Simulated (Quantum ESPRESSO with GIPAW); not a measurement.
# Chemical-shift anisotropy of ¹⁹F in K₃YF₆

K₃YF₆ in the monoclinic space group P2₁/c. Shieldings were computed by the GIPAW method with PBEsol in Quantum ESPRESSO, after atoms and cell had been relaxed. Shifts (zero: CFCl₃) follow from the shieldings by a line fitted to 11 measured values of other solids, which scatter about it by 7.9 ppm. The plot shows what one of the F sites, F(1), would give in a powder that doesn't spin, from the shielding tensor alone; couplings to other nuclei are left out, and 3.5 ppm of broadening is added. The tensor is scaled by the slope of the line, as the shift is.

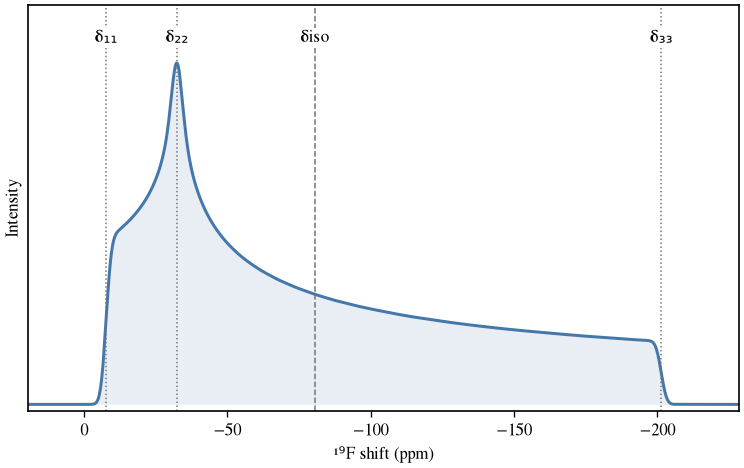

F(1) has one Y and four K at 2.16 to 3.09 Å. The pattern begins at δ₁₁ = −7.8 ppm, peaks at δ₂₂ = −32.5 ppm and ends at δ₃₃ = −201.4 ppm: the shifts with the field along each of the tensor's own axes. The span is 193.6 ppm and the skew 0.74; the mean of the three, −80.5 ppm, is where the line stands under fast magic-angle spinning.

Wall times in the study that this comes from, which may hold more runs than are used here (PBEsol, K3YF6, 20 atoms, k-mesh 3×2×2, cutoff 55 Ry), all on 4 MPI ranks of Arm Neoverse V1, shared host:

| program | run | wall time |
| --- | --- | --- |
| Quantum ESPRESSO's pw.x | SCF | 87 s |
| Quantum ESPRESSO's gipaw.x | NMR shieldings | 16 min |

Each time is that of one step. Some steps read the files of earlier runs, which need not all be listed here.

[This study's Quantum ESPRESSO runs used a patched development version (8.0dev).]
